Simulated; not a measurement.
Below: the site moment of Fe3Ge, space group Pm-3m.

Method: PBEsol; plane-wave spin-polarised DFT, collinear, default PAW files, self-consistent single point. Run with cutoff 420 eV, 10×10×5 k-mesh, Fermi-Dirac occupations, smearing width 0.1 eV, search for lower states off, initial order antiferro q=(0,0,1/2) +-+--+, supercell matrix ([1, 0, 0], [0, 1, 0], [0, 0, 2]), start orbitals atoms, starting moments 2.8 -2.8 2.8 -2.8 -2.8 2.8 0 0 μB. Functional: PBEsol. The state is antiferromagnetic and need not be the lowest. The cell is a computed entry of a database, at its computed volume; whether it is the phase that this substance takes at low temperature was not checked, so the results belong to this structure alone. The program's own search for lower states was off in the run that this rests on.

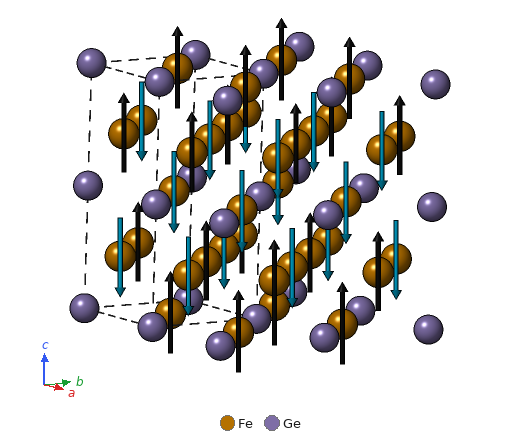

Site moment as arrows, the longest 2.03 μB. Up and down stand for the sign. Arrows give size and sign along the axis of quantisation, drawn up and down the page. The two directions have two colours. 2×2×1 cells are drawn. Some periodic images of atoms are drawn too.

What are the main numbers here, and why do they look so?

Opposed moments of equal size cancel, so the cell has no net moment. Symmetry leaves 3 kinds of site among the 8 atoms, and equivalent atoms carry values of equal size. Of the site moment by atom, the largest in size is 2.03 μB, on Fe3.

Site moment by atom:

```
atom  site moment (μB)
 Fe1              1.94
 Fe2             -1.94
 Fe3              2.03
 Fe4             -2.03
 Fe5             -1.94
 Fe6              1.94
 Ge7             -0.02
 Ge8              0.02
```

Measured cost: 39 s on 4 threads of Arm Neoverse V1, shared host (SCF, PBEsol, spin-polarised, Fe3Ge, 8 atoms, k-mesh 10×10×5, cutoff 420 eV).

[Logs and program files are shortened in this print: banners, set-up blocks, solver, clock and traceback lines can be left out without a mark of their own.]

[Logs are printed without paths, hosts, clocks, repeated set-up lines and the standing remarks that a program may print on its own settings, such as how far it seeks lower states.]

[Hosts, paths, dates, database ids (printed as entryN), source tags and the programs' standing remarks are cut or masked in the printed files.]

[Where a cell is said to come from a database of computed structures, the database is the Materials Project.]
